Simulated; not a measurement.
# Single-point calculation of ScPt

System: ScPt (P4/mmm, 2 atoms in the cell).
Method: DFT PBEsol, scalar-relativistic, plane waves, PAW, no spin polarisation.

The structure derives from an entry of the Crystallography Open Database. It belongs to a series of runs on one base structure; here: strain +0.000 along x and y, -0.030 along z, atoms carried along.

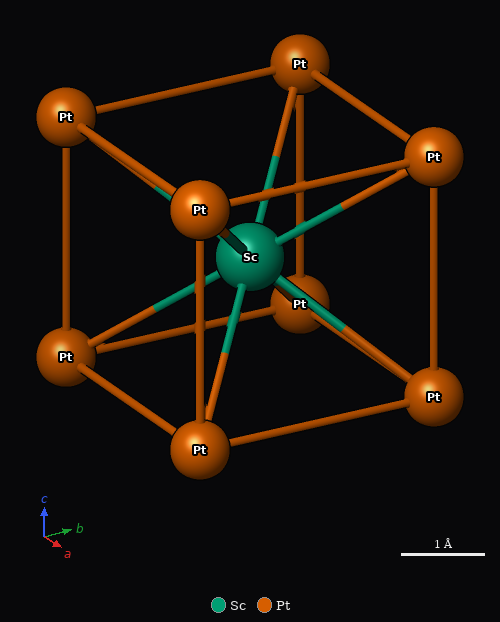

Figure 1. The structure (ball-and-stick view of the cell of the calculation, seen at an oblique angle). An atom can appear more than once, as a periodic image. Near neighbours in the periodic cell (some may lie outside the picture): Sc has 8 Pt at 2.80 Å and 6 Sc at 3.17 to 3.27 Å; Pt has 6 Pt at 3.17 to 3.27 Å and 8 Sc at 2.80 Å.

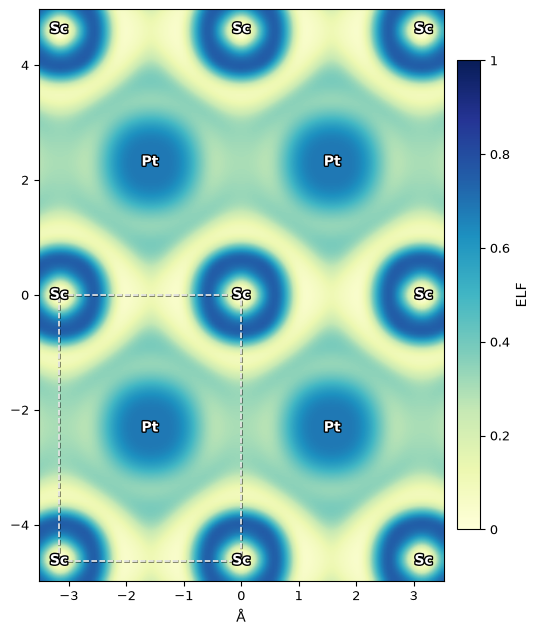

Figure 2. Electron localisation function on the (110) plane of the conventional cell. Atoms in the plane: Sc and Pt. Sc–Sc (3.17 Å): the ELF is about 0.10 at the midpoint (no shared electron pair). Pt–Pt (3.17 Å): the ELF is about 0.30 at the midpoint (no shared electron pair). The strong features right at Sc and Pt lie inside the PAW spheres (semicore, d or f shells) and say nothing about bonding. The fields are those of the smooth PAW valence density.

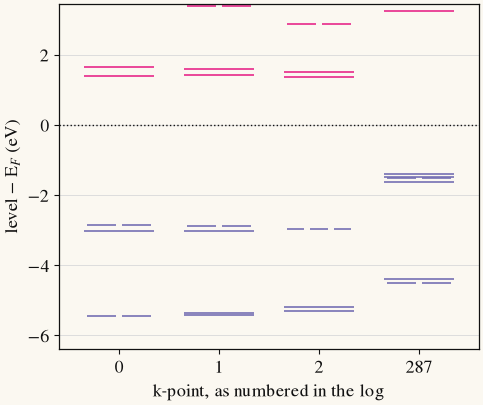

Figure 3. Kohn–Sham levels near the Fermi level (dotted) at the few k-points that the log prints; levels within 0.02 eV of each other stand side by side. The system is metallic on the full mesh.

The input and output of the run follow.

**Input file**
```yaml
crystal:
  lattice:
    - [3.27, 0.0, 0.0]
    - [0.0, 3.27, 0.0]
    - [0.0, 0.0, 3.1719]
  atoms:
    - { symbol: Sc, position: [0.5, 0.5, 0.5] }
    - { symbol: Pt, position: [0.0, 0.0, 0.0] }
basis:
  ecutwfc: 420
kpoints:
  mp_grid: { grid: [14, 14, 14] }
hamiltonian:
  xc: pbesol
scf:
  occupations: { method: gaussian, width: 0.15 }
output:
  forces: true
  stress: true
  eigenvalues: true
  write_density: true
  write_potential: true
  elf: true
  volumetric_format: npy
```

Launch command:
```bash
dft run input.yaml --threads 1 --pin off --max-ram 2560MiB --backend cpu --events-out ev --progress --plain --runs-dir out
```

**What the program printed**
```
Engine: dft, aarch64-unknown-linux-gnu
Pseudopotentials: kind: paw
Pseudopotential: Sc, paw, valence charge 11, recommended cutoff 420 eV (normal), Sc.paw
Pseudopotential: Pt, paw, valence charge 18, recommended cutoff 420 eV (normal), Pt.paw
Functional definition: PBEsol
  exchange = pbesol_x
  correlation = pbesol_c
Crystal: 2 atoms, lattice volume = 33.917 Å³
Basis set: ecut = 420 eV, 667 PW (Γ), exchange–correlation on 48×48×48 points (8 copies of the dense FFT grid, shifted against one another)
Bands: 19, of which v1, the nominal top of the filled ones, is band 15 counted from 1 (14 counted from 0)
Symmetry: 16 space group operations
Space group: P4/mmm (ITA 123), of the structure as read, at distance tolerance 3.2e-5 Å
k-points: 288 of 2744
Non-local potential: Sc, projectors of the file, l = 0: 3, l = 1: 2, l = 2: 3, l = 3: 1
Non-local potential: Pt, projectors of the file, l = 0: 3, l = 1: 2, l = 2: 2, l = 3: 1
PAW form: soft (Blöchl's): semilocal exchange-correlation on the pseudo side does not see the compensation charge
PAW frozen core: Sc, regenerated for the run's functional, and the local potential with it (the file was generated under x = pbe(κ = 0.804, μ = 0.2195149727645171), c = pbe(β = 0.06672455060314922))
PAW frozen core: Pt, regenerated for the run's functional, and the local potential with it (the file was generated under x = pbe(κ = 0.804, μ = 0.2195149727645171), c = pbe(β = 0.06672455060314922))
PAW one-centre angular grid: Sc, 590 points (default); XC on 64 Gauss nodes
PAW one-centre angular grid: Pt, 590 points (default); XC on 64 Gauss nodes
Initial density: superposition of atomic densities (neutral atoms: chi_scale 0, normalization atom), corrected by the library's trained network
Initial wavefunctions: pseudopotential atomic-orbital guess
Functional: x = pbesol(κ = 0.804, μ = 0.12345679012345678), c = pbesol(β = 0.046)
SCF iter   1: F=—  HF=-14497.604440 eV  |F-HF|=—  |Δ(HF+E_count)|=         —  Δρ=7.70e-3  dr2=2.38e-2  ethr=1.77e-3  ⟨swp⟩=4.2  Hψ=21389  notcnv=0
preconditioner: auto → none  [metal: Δε(μ)=0.001 eV  Ē_g=5.792 eV  σ=0.150 eV  W_gap=0.00  n_scr=6 (ndim 8)  ℏωp=23.0 eV  f_vac=0.000  D(μ)=1.23/eV (n_scr^D=6)  sad-step TF]
SCF iter   2: F=—  HF=-14497.600539 eV  |F-HF|=—  |Δ(HF+E_count)|=   3.90e-3  Δρ=4.10e-3  dr2=7.21e-3  ethr=8.21e-5  ⟨swp⟩=1.1  Hψ=7834  notcnv=0
SCF iter   3: F=—  HF=-14497.598888 eV  |F-HF|=—  |Δ(HF+E_count)|=   1.65e-3  Δρ=3.66e-4  dr2=5.47e-5  ethr=2.49e-5  ⟨swp⟩=2.0  Hψ=7036  notcnv=0
SCF iter   4: F=—  HF=-14497.598895 eV  |F-HF|=—  |Δ(HF+E_count)|=   7.02e-6  Δρ=5.06e-5  dr2=9.65e-7  ethr=1.89e-7  ⟨swp⟩=2.2  Hψ=7123  notcnv=0
iter 5 did not close the SCF: its close was put off for the readings that it lacked (scf_convergence_deferred on its scf_iter line)
SCF iter   5: F=-14497.598894 eV  HF=-14497.598894 eV  |F-HF|=5.01e-8  |Δ(HF+E_count)|=   2.04e-7  Δρ=1.34e-5  dr2=7.69e-8  ethr=3.33e-9  ⟨swp⟩=2.9  Hψ=9826  notcnv=0
SCF iter   6: F=-14497.598894 eV  HF=-14497.598894 eV  |F-HF|=1.82e-11  |Δ(HF+E_count)|=   2.41e-8  Δρ=1.55e-6  dr2=3.99e-10  ethr=2.65e-10  ⟨swp⟩=5.6  Hψ=30335  notcnv=0
SCF 1 converged in 6 iterations: F = -14497.598894 eV  dr2 = 3.99e-10
  greatest PAW one-centre occupation: 1.000 electrons in one spin orbital (limit 2), on the Pt atom at site 1 (counted from 0), in its partial waves of l = 0
SCF converged after 6 iterations
Free energy (F): -14497.598894 eV
Harris-Foulkes:  -14497.598894 eV  (|F-HF|=1.82e-11)
Internal energy: -14497.585238 eV  (E = F + TS)
E sigma→0 (E₀):  -14497.592066 eV
Entropy (-TS):   -0.013656 eV (-6.828 meV/atom)
Fermi energy:    17.684609 eV
--- Per-component energies (eV) ---
  E_band       = -318.449284
  E_kinetic    = 903.258745
  E_local      = -2449.392219  (includes V_loc(G=0)·N_el)
  E_nonlocal   = 284.769463
  E_hartree    = 892.636660
  E_xc         = -366.287173
  E_vxc        = -434.389178  (∫ρ·V_xc dr)
  E_paw        = -10248.468253  (= ΣΔE_a)
  E_vpaw       = -407.969049  (= ΣTr[D̂ρ^β])
  E_aug_tail   = 0.000189  (compensation charges beyond the density's cutoff)
  E_ewald      = -3514.518657
  E_core_change = 0.416006  (= ΣΔE_core)
  E_smearing   = -0.013656  (= −TS)
  E_closure    = -0.000000  (closes the sum)
  Σ components = -14497.598894   (vs F -14497.598894, Δ=0.00e0)
--- Forces (eV/Å), atoms counted from 1 ---
  atom   1  Sc     0.00000000     0.00000000     0.00000000
  atom   2  Pt     0.00000000     0.00000000     0.00000000
  max |Σ_I F_I| component: 2.05e-29 eV/Å
--- Stress (GPa, compression-positive) ---
        2.608903       0.000000       0.000000
        0.000000       2.608903       0.000000
        0.000000       0.000000       4.699305
  P = ⅓ Tr σ = 3.3057 GPa (33.057 kbar)
--- Band table (eV; the first three rows and the last of 288) ---
  k-point 0: bands = ["-81.0712", "-35.2428", "-35.2428", "-35.2340", "-31.8102", "-10.4374", "-10.4374", "-10.4092", "9.3866", "12.2354", "12.2422", "14.6480", "14.8320", "14.8320", "19.0683", "19.3398", "21.3227", "21.3227", "21.3324"]
  k-point 1: bands = ["-81.0712", "-35.2426", "-35.2426", "-35.2370", "-31.8081", "-10.4366", "-10.4366", "-10.4258", "9.4885", "12.2729", "12.3103", "14.6690", "14.8019", "14.8019", "19.1030", "19.2617", "21.0790", "21.0790", "21.2905"]
  k-point 2: bands = ["-81.0710", "-35.2456", "-35.2419", "-35.2419", "-31.8023", "-10.4719", "-10.4342", "-10.4342", "9.7861", "12.3818", "12.5070", "14.7190", "14.7190", "14.7291", "19.0401", "19.1808", "20.5482", "20.5482", "21.1722"]
  k-point 287: bands = ["-81.0682", "-35.2813", "-35.2718", "-35.2718", "-31.7376", "-10.6728", "-10.6221", "-10.6221", "13.1922", "13.1922", "13.3018", "16.0573", "16.1677", "16.1677", "16.2036", "16.2861", "20.9286", "21.4908", "21.6227"]
```

**Key numbers**

| quantity | value |
| --- | --- |
| outcome | converged |
| space group (tolerance 0.01 Å) | P4/mmm (123) |
| electrons treated | 29 |
| free energy | −14497.5989 eV |
| Fermi energy | 17.685 eV |
| gap on the k-point mesh | none (metallic) |
| pressure | 3.31 GPa |
| largest force (length of the vector) | under 0.001 eV/Å |
| hardware | 1 thread of Arm Neoverse V2, 24 GiB of memory available, shared host |
| wall time | 10 s |
| peak memory | 0.42 GiB |

Spin–orbit coupling is left out, which matters for Pt.
